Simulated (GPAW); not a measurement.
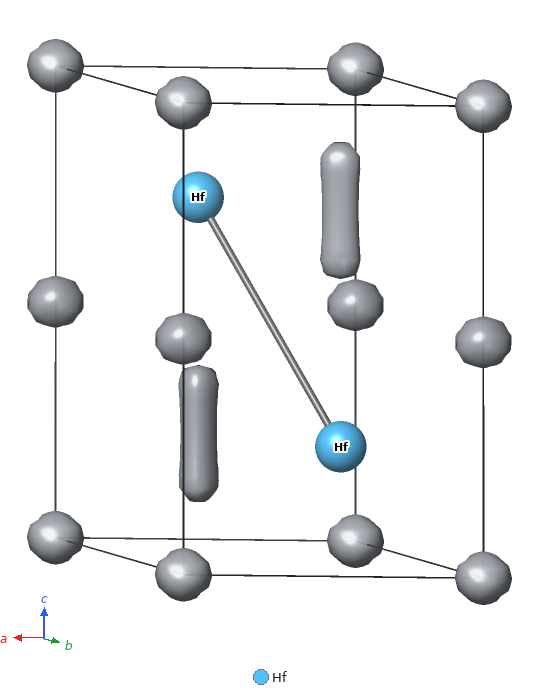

Figure 1: Hf. Isosurface of the ELF at 0.7 (grey), seen at an oblique angle. Only the valence region is drawn (cores and ρ < 0.01 e/Å³ removed). Sticks mark near contacts.

Space group P6₃/mmc; computed pressure about −4 GPa in this cell.

Theory: Kohn-Sham DFT of a periodic cell, SCAN, GPAW PAW data sets (gpaw-data 1.2.1) in GPAW 26.7.0.

Core electrons are frozen (PAW), and the valence fields are smoothed inside the atomic spheres.

What do the ELF domains correspond to?

Answer. The ELF exceeds this value in four pockets between the atoms, centred on no nucleus (multi-centre or interstitial), counted in one cell of 2 atoms. Any copies at cell faces, edges or corners count once. There are no localised bonds or lone pairs at this value. Profiles from the grid: Hf–Hf (3.13 Å): the ELF is about 0.20 at the midpoint; no localised pair shows between them. Hf–Hf (3.20 Å): the ELF is about 0.30 at the midpoint (no shared electron pair shows on this line).

Time and hardware: the GPAW run behind this (2 atoms in its input) took 2 min (wall time) on one thread of Intel Xeon Platinum 8175M (Skylake/Cascade Lake). The host was shared, so the time is rough.
